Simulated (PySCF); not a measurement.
# C₂H₅ClO₂S: NMR shifts, electronic excitations and K edges in gas and solvents

Aim: compute the NMR shifts, electronic excitations and K edges of C₂H₅ClO₂S (`CCS(=O)(=O)Cl`), and see what a dielectric continuum does where one was used.

Computed with PySCF 2.14.0, with density-fitted response routines of our own, on a single molecule, in the gas phase or a continuum. Atoms count from 0, in the outputs and in this text.

**What was measured.**

Pretsch, Buehlmann, Badertscher, Structure Determination of Organic Compounds, 4th ed. (2009) reports, for a solution: 13C shift of C1 against TMS 60.2 ppm; 13C shift of C0 against TMS 9.1 ppm.

The runs below are set against these values where they give the same quantity.

## (1) Starting geometry

11 atoms, charge 0, multiplicity 1; geometry from: GFN2-xTB. The atoms were then displaced at random by about 0.01 Å, so the start is not that level's minimum.

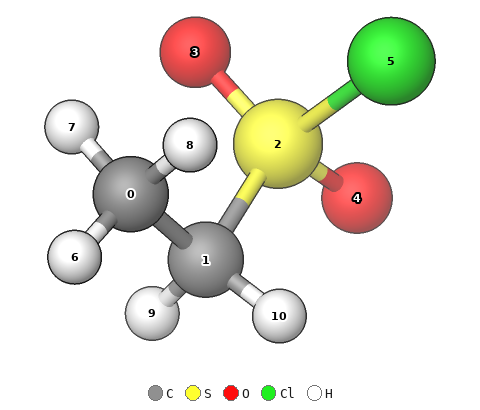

The starting geometry (carbon grey, sulfur yellow, oxygen red, chlorine green, hydrogen white), atoms numbered.

## (2) Relaxing the molecule at PBE0-D3(BJ)/def2-SVP

Job settings and geometry (Å):

```
{"job": {"xc": "PBE0", "basis": "def2-SVP", "d3": "d3bj", "grid": 1, "shake": 0.01, "kind": "geom"}, "charge": 0, "multiplicity": 1}
C     -1.232030     0.290280    -0.278450
C     -0.282460    -0.402400     0.610420
S      1.328930    -0.258000    -0.165210
O      1.317300    -0.595540    -1.542850
O      2.347780    -0.872220     0.645730
Cl     1.661230     1.761060    -0.061020
H     -2.267090     0.161430     0.052120
H     -1.137960    -0.060470    -1.301090
H     -1.048270     1.388860    -0.274570
H     -0.459500    -1.469800     0.687460
H     -0.189810     0.030960     1.611800
```

Run with:

```bash
$ OMP_NUM_THREADS=1 python probes_run.py task.json out
```

The driver reads the jobs from task.json and runs them one after another.

Standard output:

```text
step   0  E = -1087.01938703  max force = 0.042969
step   1  E = -1087.02725550  max force = 0.013574
step   2  E = -1087.02775350  max force = 0.003815
step   3  E = -1087.02780987  max force = 0.001073
step   4  E = -1087.02782793  max force = 0.000670
step   5  E = -1087.02784564  max force = 0.002173
step   6  E = -1087.02785460  max force = 0.002745
step   7  E = -1087.02785506  max force = 0.001730
step   8  E = -1087.02786885  max force = 0.000342
optimisation converged
```

Run time: 39 s. Hardware: 1 thread of Arm Neoverse V2, shared host; peak memory 0.51 GiB.

Along the way:

| step | energy from step 0 (eV) | largest force component (eV/Å) |
| --- | --- | --- |
| 0 | 0.0000 | 2.2096 |
| 1 | -0.2141 | 0.6980 |
| 2 | -0.2277 | 0.1962 |
| 3 | -0.2292 | 0.0552 |
| 4 | -0.2297 | 0.0345 |
| 5 | -0.2302 | 0.1117 |
| 6 | -0.2304 | 0.1412 |
| 7 | -0.2304 | 0.0890 |
| 8 | -0.2308 | 0.0176 |

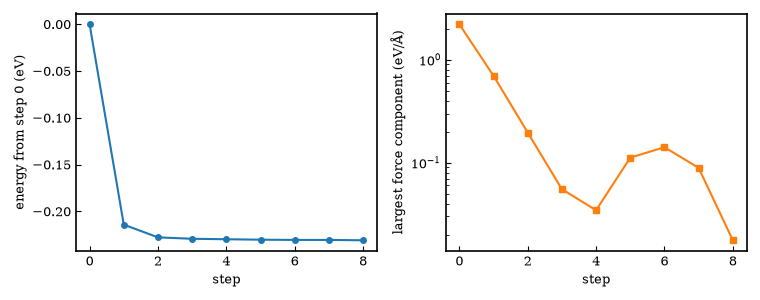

Energy and force, step by step.

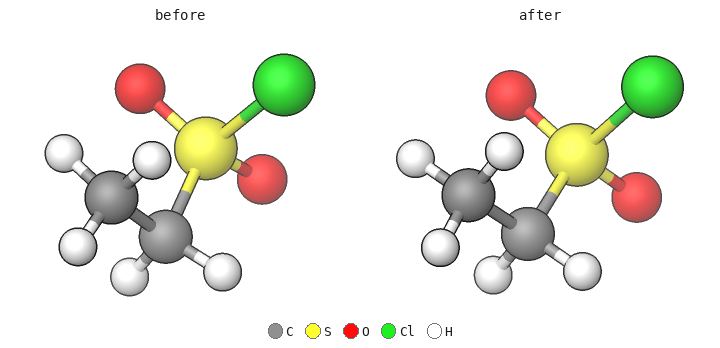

The geometry before (left) and after (right).

Distances of close pairs at the start and the end, largest changes first:

| bond | before (Å) | after (Å) | change (Å) |
| --- | --- | --- | --- |
| S2–Cl5 | 2.049 | 2.106 | +0.057 |
| C0–C1 | 1.474 | 1.510 | +0.036 |
| S2–O3 | 1.418 | 1.447 | +0.029 |
| C1–H9 | 1.085 | 1.103 | +0.018 |
| C0–H8 | 1.114 | 1.099 | -0.015 |
| C0–H7 | 1.085 | 1.098 | +0.013 |
| S2–O4 | 1.440 | 1.446 | +0.006 |
| C0–H6 | 1.094 | 1.099 | +0.005 |

The next job starts from the end point, and lists it.

| at the end point | value |
| --- | --- |
| point group (found at 0.08 Å tolerance) | C1 |
| rotational constants (GHz, main isotopes) | 2.713, 2.300, 1.715 |
| dipole moment (D) | 4.10 |

## (3) Nuclear shieldings: PBE0/pcSseg-1 in chloroform

Job settings and geometry (Å):

```
{"job": {"kind": "nmr", "xc": "PBE0", "basis": "pcSseg-1", "solvent": "chloroform", "pop": true}, "charge": 0, "multiplicity": 1}
C     -1.275542     0.295264    -0.386295
C     -0.278775    -0.349989     0.546294
S      1.411813    -0.269671    -0.041352
O      1.460418    -0.686422    -1.426457
O      2.295439    -0.829416     0.956928
Cl     1.705835     1.815238    -0.009186
H     -2.285633     0.192083     0.035413
H     -1.255349    -0.184149    -1.374432
H     -1.061990     1.366186    -0.510335
H     -0.426773    -1.438625     0.645230
H     -0.251486     0.087387     1.554541
```

With the program's defaults for keys left out, this is: GIAO PBE0/pcSseg-1 NMR shielding, non-relativistic, IEF-PCM chloroform.

Standard output:

```text
coarse grid: 10696 points
cycle   1  E = -1087.1235261842  dE =  1.311e+00  |g| = 1.118e+00  |ddm| = 3.178e+00
cycle   2  E = -1086.5231765213  dE =  6.003e-01  |g| = 2.125e+00  |ddm| = 2.324e+00
cycle   3  E = -1087.3498984174  dE = -8.267e-01  |g| = 1.509e-01  |ddm| = 1.645e+00
cycle   4  E = -1087.3544578549  dE = -4.559e-03  |g| = 7.320e-02  |ddm| = 2.124e-01
cycle   5  E = -1087.3556329097  dE = -1.175e-03  |g| = 1.235e-02  |ddm| = 6.814e-02
cycle   6  E = -1087.3556635705  dE = -3.066e-05  |g| = 4.906e-03  |ddm| = 1.460e-02
cycle   7  E = -1087.3556671675  dE = -3.597e-06  |g| = 2.389e-03  |ddm| = 4.689e-03
final grid: 95184 points
cycle   8  E = -1087.4133394658  dE = -1.662e-05  |g| = 1.204e-02  |ddm| = 2.121e-02
cycle   9  E = -1087.4132932539  dE =  4.621e-05  |g| = 1.946e-02  |ddm| = 2.339e-02
cycle  10  E = -1087.4133671414  dE = -7.389e-05  |g| = 2.643e-03  |ddm| = 1.514e-02
cycle  11  E = -1087.4133684550  dE = -1.314e-06  |g| = 3.697e-04  |ddm| = 2.045e-03
cycle  12  E = -1087.4133684734  dE = -1.844e-08  |g| = 2.490e-04  |ddm| = 4.385e-04
cycle  13  E = -1087.4133684846  dE = -1.117e-08  |g| = 3.035e-05  |ddm| = 1.816e-04
cycle  14  E = -1087.4133684847  dE = -1.769e-10  |g| = 1.015e-05  |ddm| = 3.433e-05
converged SCF energy = -1087.4133684847

GIAO shielding tensors (ppm)
atom      isotropic    diamagn.    paramagn.     s11        s22        s33       span
  0 C      174.063     248.466     -74.403    164.171    172.546    185.472     21.301
  1 C      116.522     256.129    -139.607     82.992     96.599    169.974     86.982
  2 S      112.356    1050.132    -937.776    -34.579     90.179    281.469    316.048
  3 O       15.094     399.563    -384.469    -84.953    -11.384    141.618    226.571
  4 O       10.151     397.327    -387.175    -80.563      7.394    103.623    184.186
  5 Cl     337.253    1146.831    -809.578   -107.468     90.083   1029.143   1136.612
  6 H       29.718      28.088       1.630     25.212     26.496     37.445     12.233
  7 H       29.709      29.669       0.040     25.343     28.169     35.615     10.272
  8 H       29.548      29.428       0.119     24.939     29.605     34.099      9.160
  9 H       27.713      30.162      -2.448     23.879     27.463     31.798      7.919
 10 H       27.836      30.417      -2.581     24.244     27.620     31.644      7.400
```

It took 11 s on 1 thread of Arm Neoverse V2, shared host; peak memory 0.81 GiB.

Shifts follow as δ = σ(reference) − σ, with reference shieldings (ppm) from runs at the same level and on the same kind of geometry: 1H TMS 31.25, 13C TMS 185.2, 17O H2O 341.0, 33S CS2 495. The references are single molecules in the same continuum, so shifts against H2O, NH3, PH3, H3PO4 or CFCl3 are not on the usual liquid scales and can be off by tens of ppm. Atoms listed in one row are averaged.

| atoms | environment | σ (ppm) | δ (ppm) | measured |
| --- | --- | --- | --- | --- |
| C1 | sp3 CH2 bonded to S | 116.5 | 68.6 | 60.2 |
| C0 | methyl carbon | 174.1 | 11.1 | 9.1 |
| H9, H10 | hydrogen on an sp3 CH2 bonded to S | 27.77 | 3.47 | – |
| H6, H7, H8 | hydrogen on a methyl carbon | 29.66 | 1.59 | – |
| S2 | sulfonyl sulfur | 112 | 383 | – |
| O3, O4 | S=O oxygen | 12.6 | 328.3 | – |
| Cl5 | chlorine bonded to S | 337 | – | – |

Measured values: solution, not stated per compound (mostly CDCl3 or CCl4); Pretsch, Buehlmann, Badertscher, Structure Determination of Organic Compounds, 4th ed. (2009), against TMS.

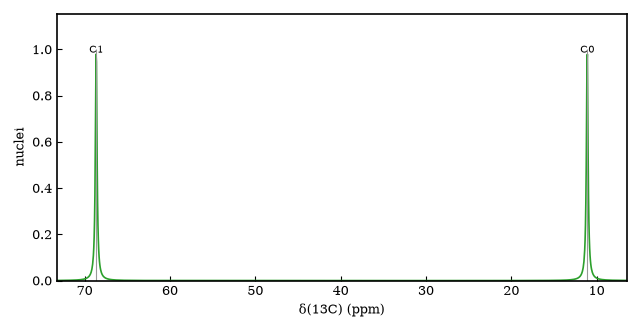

13C lines at the computed shifts, without couplings. Lines are broadened to a width of 0.23 ppm (Lorentzian).

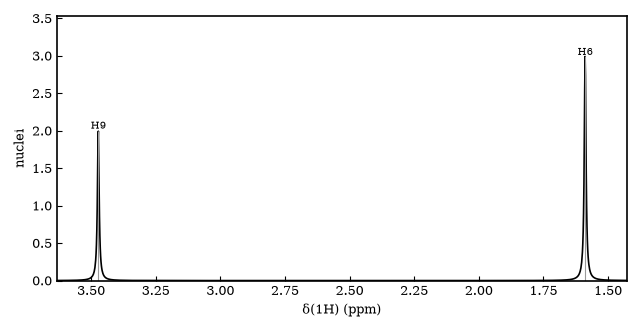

1H lines at the computed shifts, without couplings. Lines are broadened to a width of 0.01 ppm (Lorentzian).

Charges from the same density, by scheme (e):

| atoms | Mulliken | IAO | Hirshfeld | ESP fit |
| --- | --- | --- | --- | --- |
| C0 | -0.29 | -0.42 | -0.11 | -0.34 |
| C1 | -0.38 | -0.43 | -0.05 | -0.08 |
| S2 | 0.98 | 1.93 | 0.53 | 0.81 |
| O3, O4 | -0.49 | -0.83 | -0.29 | -0.44 |
| Cl5 | -0.19 | -0.31 | -0.09 | -0.16 |

ESP fit charges:

| atom | value (e) |
| --- | --- |
| C0 | -0.34 |
| C1 | -0.08 |
| S2 | 0.81 |
| O3 | -0.42 |
| O4 | -0.45 |
| Cl5 | -0.16 |
| H6 | 0.15 |
| H7 | 0.11 |
| H8 | 0.11 |
| H9 | 0.16 |
| H10 | 0.10 |

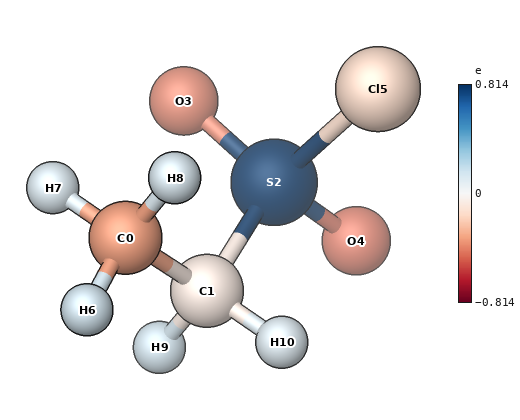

ESP fit charges, as colours on the atoms.

Mayer bond orders: C0–C1 1.03, C1–S2 0.86, S2–O3 1.73, S2–O4 1.74, S2–Cl5 0.79.

## (4) Nuclear shieldings: WP04/pcSseg-1 in chloroform

Same as in step 3 but for these lines:

```diff
@@ -1,2 +1,2 @@
-{"job": {"kind": "nmr", "xc": "PBE0", "basis": "pcSseg-1", "solvent": "chloroform", "pop": true}, "charge": 0, "multiplicity": 1}
+{"job": {"kind": "nmr", "xc": "WP04", "basis": "pcSseg-1", "solvent": "chloroform", "pop": false}, "charge": 0, "multiplicity": 1}
 C     -1.275542     0.295264    -0.386295
```

Level: GIAO WP04/pcSseg-1 NMR shielding, non-relativistic, IEF-PCM chloroform.

Standard output:

```text
coarse grid: 10696 points
cycle   1  E = -1100.3902100087  dE =  1.318e+00  |g| = 1.522e+00  |ddm| = 3.259e+00
cycle   2  E = -1098.8769529680  dE =  1.513e+00  |g| = 3.135e+00  |ddm| = 3.311e+00
cycle   3  E = -1100.7653781057  dE = -1.888e+00  |g| = 3.745e-01  |ddm| = 2.671e+00
cycle   4  E = -1100.7937154871  dE = -2.834e-02  |g| = 1.615e-01  |ddm| = 4.930e-01
cycle   5  E = -1100.7992312481  dE = -5.516e-03  |g| = 4.697e-02  |ddm| = 1.636e-01
cycle   6  E = -1100.7996388912  dE = -4.076e-04  |g| = 1.901e-02  |ddm| = 5.241e-02
cycle   7  E = -1100.7997001788  dE = -6.129e-05  |g| = 6.591e-03  |ddm| = 1.565e-02
cycle   8  E = -1100.7997087258  dE = -8.547e-06  |g| = 1.322e-03  |ddm| = 5.819e-03
final grid: 95184 points
cycle   9  E = -1100.8751969501  dE = -2.899e-05  |g| = 9.235e-03  |ddm| = 1.961e-02
cycle  10  E = -1100.8751645090  dE =  3.244e-05  |g| = 1.548e-02  |ddm| = 1.808e-02
cycle  11  E = -1100.8752148330  dE = -5.032e-05  |g| = 2.474e-03  |ddm| = 1.183e-02
cycle  12  E = -1100.8752160462  dE = -1.213e-06  |g| = 2.683e-04  |ddm| = 1.950e-03
cycle  13  E = -1100.8752160547  dE = -8.480e-09  |g| = 1.895e-04  |ddm| = 3.442e-04
cycle  14  E = -1100.8752160614  dE = -6.695e-09  |g| = 6.317e-05  |ddm| = 1.630e-04
cycle  15  E = -1100.8752160620  dE = -6.341e-10  |g| = 2.050e-05  |ddm| = 5.315e-05
converged SCF energy = -1100.8752160620

GIAO shielding tensors (ppm)
atom      isotropic    diamagn.    paramagn.     s11        s22        s33       span
  0 C      159.359     249.203     -89.844    149.189    157.707    171.182     21.993
  1 C      100.855     257.162    -156.308     64.236     81.824    156.504     92.268
  2 S       77.429    1053.888    -976.459    -72.757     58.329    246.715    319.472
  3 O        1.381     401.970    -400.588   -102.697    -21.101    127.941    230.638
  4 O       -2.627     399.380    -402.007    -98.696     -6.266     97.082    195.778
  5 Cl     247.873    1151.108    -903.235   -248.039    -46.802   1038.460   1286.499
  6 H       29.989      28.342       1.648     25.964     26.995     37.010     11.046
  7 H       29.890      30.421      -0.532     25.908     28.578     35.183      9.275
  8 H       29.733      30.289      -0.556     25.505     29.951     33.744      8.238
  9 H       27.895      30.608      -2.713     24.359     27.712     31.612      7.253
 10 H       28.020      30.954      -2.934     24.723     27.911     31.427      6.704
```

Run time: 9.3 s. Hardware: 1 thread of Arm Neoverse V2, shared host; peak memory 0.81 GiB.

Key values: δ C1 72.3, C0 13.8, S2 385, O3 325.5, H9 3.59, H6 1.68 ppm (means over like atoms).

## (5) Nuclear shieldings: wB97X-D/pcSseg-1 in chloroform

Same as in step 4 but for these lines:

```diff
@@ -1,2 +1,2 @@
-{"job": {"kind": "nmr", "xc": "WP04", "basis": "pcSseg-1", "solvent": "chloroform", "pop": false}, "charge": 0, "multiplicity": 1}
+{"job": {"kind": "nmr", "xc": "wB97X-D", "basis": "pcSseg-1", "solvent": "chloroform", "pop": false}, "charge": 0, "multiplicity": 1}
 C     -1.275542     0.295264    -0.386295
```

With the program's defaults for keys left out, this is: GIAO wB97X-D/pcSseg-1 NMR shielding, non-relativistic, IEF-PCM chloroform.

Standard output:

```text
coarse grid: 10696 points
cycle   1  E = -1087.5357052621  dE =  1.460e+00  |g| = 1.195e+00  |ddm| = 3.133e+00
cycle   2  E = -1087.2671809501  dE =  2.685e-01  |g| = 1.770e+00  |ddm| = 2.019e+00
cycle   3  E = -1087.8080723031  dE = -5.409e-01  |g| = 7.530e-02  |ddm| = 1.188e+00
cycle   4  E = -1087.8090871109  dE = -1.015e-03  |g| = 4.301e-02  |ddm| = 1.112e-01
cycle   5  E = -1087.8094591512  dE = -3.720e-04  |g| = 4.763e-03  |ddm| = 3.912e-02
cycle   6  E = -1087.8094661999  dE = -7.049e-06  |g| = 1.765e-03  |ddm| = 8.504e-03
final grid: 95184 points
cycle   7  E = -1087.8722936834  dE = -1.261e-04  |g| = 5.612e-03  |ddm| = 3.166e-02
cycle   8  E = -1087.8722963109  dE = -2.628e-06  |g| = 5.106e-03  |ddm| = 1.075e-02
cycle   9  E = -1087.8723013060  dE = -4.995e-06  |g| = 9.822e-04  |ddm| = 4.413e-03
cycle  10  E = -1087.8723014456  dE = -1.397e-07  |g| = 5.308e-04  |ddm| = 1.047e-03
cycle  11  E = -1087.8723014978  dE = -5.213e-08  |g| = 9.037e-05  |ddm| = 4.506e-04
cycle  12  E = -1087.8723015001  dE = -2.348e-09  |g| = 4.700e-05  |ddm| = 1.580e-04
cycle  13  E = -1087.8723015006  dE = -5.227e-10  |g| = 1.762e-05  |ddm| = 5.387e-05
converged SCF energy = -1087.8723015006

GIAO shielding tensors (ppm)
atom      isotropic    diamagn.    paramagn.     s11        s22        s33       span
  0 C      173.917     248.327     -74.410    164.079    172.740    184.931     20.853
  1 C      116.219     256.398    -140.179     82.266     95.915    170.475     88.209
  2 S      107.034    1050.374    -943.340    -39.490     84.437    276.154    315.644
  3 O       19.981     400.198    -380.217    -80.095     -3.618    143.655    223.750
  4 O       15.427     397.874    -382.446    -75.947     14.820    107.409    183.356
  5 Cl     329.656    1147.157    -817.501   -120.701     75.376   1034.292   1154.993
  6 H       29.821      28.207       1.614     25.332     26.590     37.542     12.210
  7 H       29.799      29.844      -0.045     25.419     28.285     35.694     10.274
  8 H       29.653      29.657      -0.004     25.042     29.727     34.191      9.149
  9 H       27.851      30.334      -2.484     24.031     27.589     31.931      7.900
 10 H       27.994      30.619      -2.626     24.423     27.776     31.782      7.358
```

Run time: 12 s. Hardware: 1 thread of Arm Neoverse V2, shared host; peak memory 0.82 GiB.

In short: δ C1 69.1, C0 11.4, S2 387, O3 321.9, H9 3.44, H6 1.60 ppm (means over like atoms).

(Continued in part 2 of 2.)
